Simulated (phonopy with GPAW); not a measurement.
# Vibrational modes of Mg₂Ge

Mg₂Ge, cubic, space group Fm3̄m (No. 225). Drawn are two of the zone-centre modes. The arrows give direction and relative size of each atom's displacement. Modes computed with LDA in GPAW and phonopy by finite displacements in a 1 × 1 × 1 supercell (10 × 10 × 10 k-points for the unit cell).

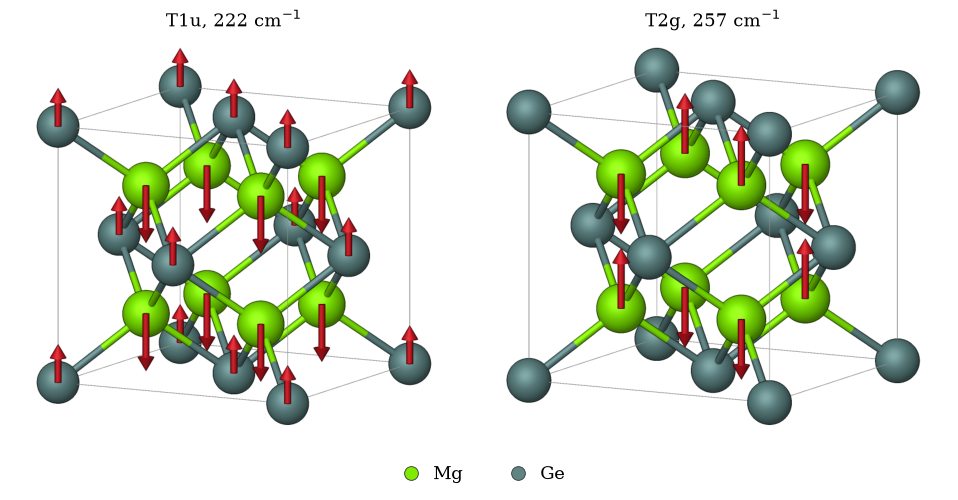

- The T1u mode at 222 cm⁻¹ is threefold, so the motion can also point elsewhere; in it Mg has 60 % of the kinetic energy.
- The T2g mode at 257 cm⁻¹ is threefold, so the motion can also point elsewhere; in it only Mg atoms move.

The run (GPAW, forces on displaced supercells, LDA, Mg2Ge, 3 atoms, k-mesh 10×10×10, supercell 1×1×1) took 4.5 min on 4 MPI ranks of Intel Xeon at 2.50GHz (Skylake/Cascade Lake), shared host.
